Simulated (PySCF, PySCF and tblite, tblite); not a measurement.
# PhCH2CHF2 (C₈H₈F₂): conformers and averaged spectra, part 2 of 2

PySCF and tblite. Atoms count from 0. The steps go on from the part before.

## (9) Single-point energy, conformer 2: B3LYP/def2-SVPD in chloroform

What the job is given:

```
{"job": {"xc": "B3LYP", "basis": "def2-SVPD", "solvent": "chloroform", "kind": "sp"}, "charge": 0, "multiplicity": 1}
F     -2.164728    -1.135350     1.348964
C     -2.464325    -0.051664     0.598483
F     -2.213044     1.047224     1.344804
C     -1.632193    -0.035363    -0.666182
C     -0.153930    -0.003668    -0.395342
C      0.517925     1.214573    -0.252629
C      1.880058     1.245744     0.037678
C      2.588808     0.055858     0.195345
C      1.926621    -1.163719     0.063555
C      0.564586    -1.191711    -0.227083
H     -3.548485    -0.075911     0.385249
H     -1.904731    -0.927384    -1.250364
H     -1.941816     0.843917    -1.251422
H     -0.035134     2.150126    -0.368471
H      2.391163     2.205858     0.141017
H      3.657803     0.078865     0.419810
H      2.474432    -2.100938     0.187448
H      0.048233    -2.150142    -0.322518
```

What it wrote:

```text
coarse grid: 15824 points
cycle   1  E = -508.8361167572  dE =  1.397e+00  |g| = 6.996e-01  |ddm| = 2.250e+01
cycle   2  E = -508.7561604561  dE =  7.996e-02  |g| = 9.997e-01  |ddm| = 5.239e+00
cycle   3  E = -508.9328974860  dE = -1.767e-01  |g| = 8.434e-02  |ddm| = 1.805e+00
cycle   4  E = -508.9341468569  dE = -1.249e-03  |g| = 3.501e-02  |ddm| = 4.912e-01
cycle   5  E = -508.9344260904  dE = -2.792e-04  |g| = 8.577e-03  |ddm| = 1.531e-01
cycle   6  E = -508.9344403085  dE = -1.422e-05  |g| = 4.632e-03  |ddm| = 4.097e-02
cycle   7  E = -508.9344461556  dE = -5.847e-06  |g| = 3.285e-04  |ddm| = 1.341e-02
final grid: 155848 points
cycle   8  E = -509.0211991725  dE = -6.535e-05  |g| = 7.201e-03  |ddm| = 4.512e-01
cycle   9  E = -509.0211914107  dE =  7.762e-06  |g| = 9.969e-03  |ddm| = 5.796e-02
cycle  10  E = -509.0212098219  dE = -1.841e-05  |g| = 7.885e-04  |ddm| = 2.541e-02
cycle  11  E = -509.0212099514  dE = -1.295e-07  |g| = 1.817e-04  |ddm| = 3.412e-03
cycle  12  E = -509.0212099586  dE = -7.161e-09  |g| = 5.762e-05  |ddm| = 1.018e-03
cycle  13  E = -509.0212099592  dE = -6.712e-10  |g| = 2.821e-05  |ddm| = 2.466e-04
converged SCF energy = -509.0212099592
```

Wall time 27 s (1 thread of Arm Neoverse V2, shared host); peak memory 1.1 GiB.

Key values: HOMO -6.98 eV, LUMO -0.56 eV; dipole 2.40 D.

## (10) Couplings, conformer 1: B3LYP/pcJ-1+pcSseg-1

What the job is given:

```
{"job": {"xc": "B3LYP", "basis": {"default": "pcSseg-1", "H": "pcJ-1", "F": "pcJ-1"}, "nuclei": ["H", "F", "P", "Si", "B"], "kind": "j"}, "charge": 0, "multiplicity": 1}
F     -2.378545     0.382223     1.586162
C     -2.414208    -0.525482     0.581364
F     -3.711161    -0.685881     0.229282
C     -1.623405    -0.030698    -0.608356
C     -0.147055     0.084686    -0.345126
C      0.749948    -0.837954    -0.893482
C      2.117338    -0.745730    -0.637870
C      2.607362     0.272744     0.176265
C      1.722013     1.196309     0.731869
C      0.356931     1.102900     0.473814
H     -2.037582    -1.485513     0.978534
H     -1.813469    -0.727053    -1.437393
H     -2.057054     0.941757    -0.891434
H      0.372332    -1.637218    -1.537557
H      2.802935    -1.472599    -1.080347
H      3.678840     0.349231     0.376142
H      2.098371     1.998800     1.370720
H     -0.332348     1.825795     0.915757
```

What it wrote:

```text
coarse grid: 15824 points
cycle   1  E = -509.1470947745  dE =  1.451e+00  |g| = 7.662e-01  |ddm| = 3.897e+00
cycle   2  E = -509.0537326473  dE =  9.336e-02  |g| = 1.117e+00  |ddm| = 1.298e+00
cycle   3  E = -509.2539341137  dE = -2.002e-01  |g| = 9.571e-02  |ddm| = 7.562e-01
cycle   4  E = -509.2554425391  dE = -1.508e-03  |g| = 4.813e-02  |ddm| = 1.210e-01
cycle   5  E = -509.2559444696  dE = -5.019e-04  |g| = 1.768e-02  |ddm| = 5.998e-02
cycle   6  E = -509.2560257868  dE = -8.132e-05  |g| = 4.539e-03  |ddm| = 1.925e-02
cycle   7  E = -509.2560308884  dE = -5.102e-06  |g| = 7.452e-04  |ddm| = 4.025e-03
final grid: 155848 points
cycle   8  E = -509.3414537283  dE = -1.118e-04  |g| = 8.155e-03  |ddm| = 3.402e-02
cycle   9  E = -509.3414441662  dE =  9.562e-06  |g| = 1.123e-02  |ddm| = 1.482e-02
cycle  10  E = -509.3414668586  dE = -2.269e-05  |g| = 1.014e-03  |ddm| = 8.595e-03
cycle  11  E = -509.3414670318  dE = -1.732e-07  |g| = 3.548e-04  |ddm| = 1.052e-03
cycle  12  E = -509.3414670562  dE = -2.445e-08  |g| = 1.416e-04  |ddm| = 3.852e-04
cycle  13  E = -509.3414670615  dE = -5.244e-09  |g| = 3.638e-05  |ddm| = 1.619e-04
cycle  14  E = -509.3414670618  dE = -3.495e-10  |g| = 7.245e-06  |ddm| = 4.154e-05
converged SCF energy = -509.3414670618

Indirect spin-spin couplings (Hz)
  i      j    bonds     total        FC       PSO       DSO        SD
  0 F    2 F    2    246.941    45.746   118.690    -0.581    83.087
  0 F   10 H    2     66.280    69.209     1.311    -0.754    -3.485
  0 F   11 H    3     36.122    38.143     0.074    -1.972    -0.123
  0 F   12 H    3     19.527    19.593     0.122     0.261    -0.449
  0 F   13 H    5      0.215     0.206     0.888    -0.802    -0.077
  0 F   14 H    6     -0.381    -0.298     0.683    -0.743    -0.023
  0 F   15 H    7      0.243     0.332     0.530    -0.614    -0.005
  0 F   16 H    6     -0.152    -0.093     0.135    -0.182    -0.012
  0 F   17 H    5      4.521     4.795    -2.219     1.752     0.192
  2 F   10 H    2     64.532    67.471     1.375    -0.922    -3.392
  2 F   11 H    3      4.220     3.610     0.863     0.268    -0.521
  2 F   12 H    3      7.861     8.570    -0.356     0.098    -0.451
  2 F   13 H    5      0.399     0.263     0.581    -0.333    -0.113
  2 F   14 H    6      0.295     0.367     0.607    -0.677    -0.002
  2 F   17 H    5      0.815     0.903     0.667    -0.701    -0.054
 10 H   11 H    3      1.592     1.599     0.113    -0.120         -
 10 H   12 H    3      9.461     9.855     2.274    -2.668         -
 11 H   12 H    2    -15.243   -15.301     1.531    -1.474         -
 11 H   13 H    4     -0.150    -0.494    -1.825     2.168         -
 11 H   15 H    6     -0.312    -0.125     0.855    -1.043         -
 11 H   16 H    5      0.175     0.380     1.053    -1.258         -
 11 H   17 H    4     -0.345    -0.135     1.258    -1.468         -
 12 H   13 H    4     -0.918    -0.767     0.860    -1.011         -
 12 H   14 H    5      0.325     0.509     0.931    -1.114         -
 12 H   15 H    6     -0.908    -0.725     0.830    -1.014         -
 12 H   16 H    5      0.207     0.328     0.602    -0.723         -
 12 H   17 H    4     -0.734    -0.931    -1.251     1.447         -
 13 H   14 H    3      8.447     8.657     0.047    -0.257         -
 13 H   15 H    4      0.767     1.077     1.447    -1.757         -
 13 H   16 H    5      0.351     0.670     1.456    -1.776         -
 13 H   17 H    4      1.533     1.849     1.489    -1.806         -
 14 H   15 H    3      8.375     8.613     0.183    -0.421         -
 14 H   16 H    4      0.907     1.230     1.490    -1.812         -
 14 H   17 H    5      0.398     0.712     1.426    -1.740         -
 15 H   16 H    3      8.250     8.481     0.176    -0.406         -
 15 H   17 H    4      0.792     1.092     1.403    -1.703         -
 16 H   17 H    3      8.760     8.949    -0.041    -0.148         -
```

It took 89 s on 1 thread of Arm Neoverse V2, shared host; peak memory 1.2 GiB.

In short: HOMO -7.10 eV, LUMO -0.64 eV; dipole 2.04 D.

## (11) Couplings, conformer 2: B3LYP/pcJ-1+pcSseg-1

What the job is given:

```
{"job": {"xc": "B3LYP", "basis": {"default": "pcSseg-1", "H": "pcJ-1", "F": "pcJ-1"}, "nuclei": ["H", "F", "P", "Si", "B"], "kind": "j"}, "charge": 0, "multiplicity": 1}
F     -2.164728    -1.135350     1.348964
C     -2.464325    -0.051664     0.598483
F     -2.213044     1.047224     1.344804
C     -1.632193    -0.035363    -0.666182
C     -0.153930    -0.003668    -0.395342
C      0.517925     1.214573    -0.252629
C      1.880058     1.245744     0.037678
C      2.588808     0.055858     0.195345
C      1.926621    -1.163719     0.063555
C      0.564586    -1.191711    -0.227083
H     -3.548485    -0.075911     0.385249
H     -1.904731    -0.927384    -1.250364
H     -1.941816     0.843917    -1.251422
H     -0.035134     2.150126    -0.368471
H      2.391163     2.205858     0.141017
H      3.657803     0.078865     0.419810
H      2.474432    -2.100938     0.187448
H      0.048233    -2.150142    -0.322518
```

What it wrote:

```text
coarse grid: 15824 points
cycle   1  E = -509.1427928940  dE =  1.465e+00  |g| = 7.738e-01  |ddm| = 3.874e+00
cycle   2  E = -509.0428003359  dE =  9.999e-02  |g| = 1.138e+00  |ddm| = 1.322e+00
cycle   3  E = -509.2532565438  dE = -2.105e-01  |g| = 9.031e-02  |ddm| = 7.789e-01
cycle   4  E = -509.2546009181  dE = -1.344e-03  |g| = 4.428e-02  |ddm| = 1.078e-01
cycle   5  E = -509.2550174604  dE = -4.165e-04  |g| = 1.406e-02  |ddm| = 5.166e-02
cycle   6  E = -509.2550632143  dE = -4.575e-05  |g| = 5.624e-03  |ddm| = 1.779e-02
cycle   7  E = -509.2550716553  dE = -8.441e-06  |g| = 5.553e-04  |ddm| = 4.923e-03
final grid: 155848 points
cycle   8  E = -509.3400935351  dE = -1.170e-04  |g| = 7.940e-03  |ddm| = 3.424e-02
cycle   9  E = -509.3400851044  dE =  8.431e-06  |g| = 1.081e-02  |ddm| = 1.392e-02
cycle  10  E = -509.3401058114  dE = -2.071e-05  |g| = 9.256e-04  |ddm| = 7.765e-03
cycle  11  E = -509.3401059542  dE = -1.429e-07  |g| = 3.476e-04  |ddm| = 1.005e-03
cycle  12  E = -509.3401059786  dE = -2.438e-08  |g| = 1.032e-04  |ddm| = 3.300e-04
cycle  13  E = -509.3401059812  dE = -2.538e-09  |g| = 3.724e-05  |ddm| = 1.276e-04
cycle  14  E = -509.3401059815  dE = -3.729e-10  |g| = 5.741e-06  |ddm| = 3.958e-05
converged SCF energy = -509.3401059815

Indirect spin-spin couplings (Hz)
  i      j    bonds     total        FC       PSO       DSO        SD
  0 F    2 F    2    251.274    46.661   120.840    -0.492    84.265
  0 F   10 H    2     63.916    66.977     1.280    -0.869    -3.472
  0 F   11 H    3      3.683     2.250     1.666     0.082    -0.314
  0 F   12 H    3     35.505    37.675    -0.072    -1.972    -0.126
  0 F   14 H    6     -0.372    -0.214     0.621    -0.735    -0.044
  0 F   16 H    6     -0.270    -0.056     0.010    -0.249     0.026
  0 F   17 H    5      1.303     1.596    -1.553     1.136     0.123
  2 F   10 H    2     63.870    66.939     1.274    -0.868    -3.475
  2 F   11 H    3     35.566    37.736    -0.071    -1.972    -0.127
  2 F   12 H    3      3.715     2.284     1.662     0.089    -0.319
  2 F   13 H    5      1.117     1.401    -1.498     1.095     0.118
  2 F   14 H    6     -0.265    -0.053     0.016    -0.255     0.027
  2 F   16 H    6     -0.357    -0.202     0.619    -0.731    -0.044
 10 H   11 H    3      2.206     2.191    -0.122     0.137         -
 10 H   12 H    3      2.182     2.167    -0.119     0.134         -
 10 H   15 H    7     -0.207    -0.039     0.854    -1.021         -
 11 H   12 H    2    -15.445   -15.485     1.641    -1.601         -
 11 H   13 H    4     -0.533    -0.347     1.107    -1.293         -
 11 H   14 H    5      0.212     0.412     1.023    -1.222         -
 11 H   15 H    6     -0.563    -0.372     0.865    -1.056         -
 11 H   17 H    4     -0.368    -0.646    -1.600     1.878         -
 12 H   13 H    4     -0.345    -0.629    -1.623     1.907         -
 12 H   15 H    6     -0.541    -0.350     0.866    -1.057         -
 12 H   16 H    5      0.205     0.406     1.026    -1.227         -
 12 H   17 H    4     -0.510    -0.322     1.120    -1.308         -
 13 H   14 H    3      8.550     8.748    -0.010    -0.188         -
 13 H   15 H    4      0.780     1.084     1.418    -1.722         -
 13 H   16 H    5      0.375     0.691     1.439    -1.755         -
 13 H   17 H    4      1.499     1.816     1.492    -1.808         -
 14 H   15 H    3      8.317     8.551     0.168    -0.402         -
 14 H   16 H    4      0.894     1.215     1.481    -1.802         -
 14 H   17 H    5      0.376     0.692     1.438    -1.754         -
 15 H   16 H    3      8.314     8.548     0.167    -0.401         -
 15 H   17 H    4      0.780     1.084     1.417    -1.721         -
 16 H   17 H    3      8.560     8.757    -0.013    -0.185         -
```

Run time: 93 s. Hardware: 1 thread of Arm Neoverse V2, shared host; peak memory 1.3 GiB.

This run: HOMO -6.97 eV, LUMO -0.52 eV; dipole 1.89 D.

## (12) Boltzmann average: properties at wB97X-D/pcSseg-1 in chloroform

What the job is given:

```
{"job": {"study": "conf", "smiles": "FC(F)Cc1ccccc1", "search": {"seed": 6032, "n_embed": 90, "ff_keep": 18, "window": 3.0, "nmax": 7, "temps": [220, 260, 298.15, 340, 380], "t_ref": 298.15, "order": 0.002, "geom": true}, "level": {"nmr": {"xc": "wB97X-D", "basis": "pcSseg-1", "solvent": "chloroform"}, "sp": {"xc": "B3LYP", "basis": "def2-SVPD", "solvent": "chloroform"}, "j": {"xc": "B3LYP", "basis": {"default": "pcSseg-1", "H": "pcJ-1", "F": "pcJ-1"}, "nuclei": ["H", "F", "P", "Si", "B"], "top": 4}}, "kind": "conf"}, "charge": 0, "multiplicity": 1}
F     -2.378545     0.382223     1.586162
C     -2.414208    -0.525482     0.581364
F     -3.711161    -0.685881     0.229282
C     -1.623405    -0.030698    -0.608356
C     -0.147055     0.084686    -0.345126
C      0.749948    -0.837954    -0.893482
C      2.117338    -0.745730    -0.637870
C      2.607362     0.272744     0.176265
C      1.722013     1.196309     0.731869
C      0.356931     1.102900     0.473814
H     -2.037582    -1.485513     0.978534
H     -1.813469    -0.727053    -1.437393
H     -2.057054     0.941757    -0.891434
H      0.372332    -1.637218    -1.537557
H      2.802935    -1.472599    -1.080347
H      3.678840     0.349231     0.376142
H      2.098371     1.998800     1.370720
H     -0.332348     1.825795     0.915757
```

What it wrote:

```text
conformer  sym    E(xTB)   E(DFT)   G(298.15 K)  weight  dipole/D
    1     C1      0.000    0.000    0.000   0.8125    2.493
    2     Cs      0.642    0.349    0.869   0.1875    2.402

mean shielding (ppm) by class
class atoms           220 K      260 K   298.15 K      340 K      380 K
  0 F  0,2          316.025    316.104    316.164    316.216    316.256
  1 C  1              64.19     64.255     64.303     64.346     64.379
  2 C  3            141.656    141.665    141.671    141.677    141.682
  3 C  4             44.327     44.355     44.375     44.394     44.408
  4 C  5,9           46.787     46.769     46.757     46.745     46.737
  5 C  6,8           49.057     49.066     49.073     49.079     49.083
  6 C  7             49.931     49.937     49.942     49.946     49.949
  7 H  10            25.595     25.589     25.584      25.58     25.577
  8 H  11,12          28.38      28.38      28.38      28.38     28.381
  9 H  13,17         23.756     23.756     23.757     23.757     23.757
 10 H  14,16         23.726     23.727     23.727     23.727     23.727
 11 H  15            23.771     23.771     23.771     23.771     23.771
```

The search (ETKDG and KDG, MMFF94s, GFN2-xTB) embedded 90 structures, kept 3 distinct ones after the force field and 2 after xTB; 2 were carried on (window 3.0 kcal/mol at the search's own energies). Energies: B3LYP/def2-SVPD in chloroform with D3(BJ).

The conformers at 298 K:

```tsv
no.	group	mirror pair	ΔE xTB	ΔE DFT	ΔG	weight (%)	μ (D)	F0–C1–C3–C4 (°)	C1–C3–C4–C5 (°)	A, B, C (GHz)
1	C1	yes	0.00	0.00	0.00	81.3	2.49	66	106	3.34, 0.73, 0.64
2	Cs	no	0.64	0.35	0.87	18.7	2.40	-60	-89	2.66, 0.89, 0.78
```

Energies in kcal/mol. ΔG holds xTB vibrations and rotation, symmetry numbers and mirror pairs.

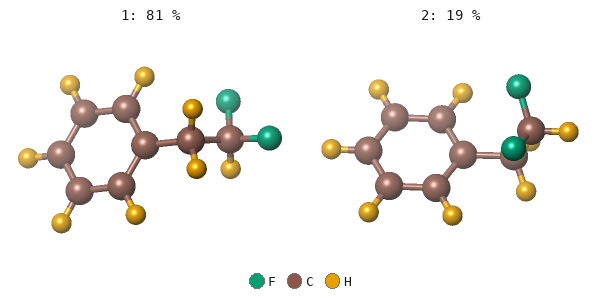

Conformers, most populated first.

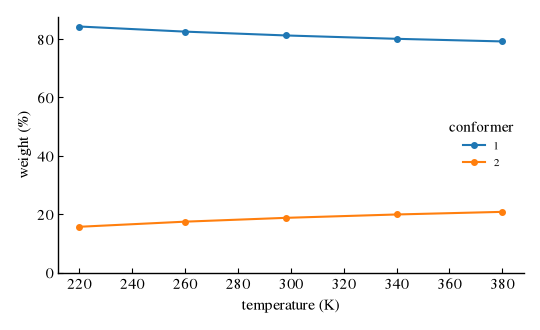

Weights against temperature.

Other ways of weighting, at the same temperature:

```tsv
scheme	1	2	mean μ (D)
DFT free energy	81	19	2.48
DFT energy, symmetry counted	78	22	2.47
DFT energy alone	64	36	2.46
xTB energy, symmetry counted	86	14	2.48
xTB free energy	88	12	2.48
lowest conformer only	100	0	2.49
equal weights	50	50	2.45
```

Shifts against references run at the same level (¹⁹F CFCl3 189.5, ¹³C TMS 185.3, ¹H TMS 31.36 ppm of shielding), by class of atoms, at 298 K:

```tsv
atoms	environment	no. 1	no. 2	average	measured
C4	substituted aromatic carbon	141.2	139.6	140.9	–
C5, C9	aromatic CH	138.3	139.3	138.5	–
C6, C8	aromatic CH	136.3	135.8	136.2	–
C7	aromatic CH	135.4	135.1	135.3	–
C1	sp3 CH bonded to 2 F	121.7	118.0	121.0	–
C3	sp3 CH2 on an aromatic ring	43.7	43.2	43.6	–
H14, H16	hydrogen on an aromatic CH	7.64	7.62	7.63	–
H13, H17	hydrogen on an aromatic CH	7.61	7.58	7.60	–
H15	hydrogen on an aromatic CH	7.59	7.59	7.59	–
H10	hydrogen on an sp3 CH bonded to 2 F	5.71	6.07	5.78	–
H11, H12	hydrogen on an sp3 CH2 on an aromatic ring	2.98	2.97	2.98	–
F0, F2	fluorine of a CF2 group	-125.8	-130.4	-126.7	-115.1
```

Measured: G. Saielli, R. Bini, A. Bagno, Computational 19F NMR. 2. Organic compounds, RSC Adv. 2014, ESI (exp. from Berger-Braun-Kalinowski 1994 and Everett 1995).

Couplings (Hz, B3LYP/pcJ-1+pcSseg-1; one pair named for each class), from conformers that hold 100 % of the weight:

```tsv
pair	bonds	no. 1	no. 2	average
F0–F2	2	246.9	251.3	247.8
F0–H10	2	65.4	63.9	65.1
H11–H12	2	-15.2	-15.4	-15.3
F0–H11	3	22.0	3.7	18.6
F0–H12	3	11.9	35.5	16.3
H13–H14	3	8.6	8.6	8.6
H14–H15	3	8.3	8.3	8.3
H10–H11	3	5.5	2.2	4.9
H13–H17	4	1.5	1.5	1.5
H14–H16	4	0.9	0.9	0.9
H13–H15	4	0.8	0.8	0.8
H11–H13	4	-0.5	-0.4	-0.5
```

Effective distances for nuclear Overhauser effects, ⟨r⁻⁶⟩^(−1/6) over all pairs of two classes (Å): H14···H15 2.49; H10···H11 2.66; H11···H13 2.75; H13···H14 2.78; H10···H13 3.67.

## (13) What came out

This closing draws on all 2 parts.

| quantity | value |
| --- | --- |
| conformers | 2; the first in weight is no. 1 (C1), 81 % at 298 K |
| root-mean-square dipole | 2.48 D |
| averaged ¹³C shifts (wB97X-D/pcSseg-1 in chloroform) | 140.9, 138.5, 136.2, 135.3, 121.0, 43.6 ppm |
| averaged ¹H shifts (wB97X-D/pcSseg-1 in chloroform) | 7.63, 7.60, 7.59, 5.78, 2.98 ppm |
| averaged ¹⁹F shifts (wB97X-D/pcSseg-1 in chloroform) | -126.7 ppm |

At 298 K conformer 1 holds 81 % of the ensemble (84 % at 220 K, 79 % at 380 K). Among conformers over 5 %, C1 differs by 3.7 ppm, while the average moves by 0.2 ppm from 220 to 380 K. Against 1 measured ¹⁹F shift the average misses by 11.6 ppm, the leading conformer alone by 10.7 ppm. Vibration is missing from the shifts, so part of that gap is not the functional's. Among vicinal couplings, F0–H12 differs most between the conformers listed (11.9 for no. 1, 35.5 for no. 2; average 16.3 Hz).
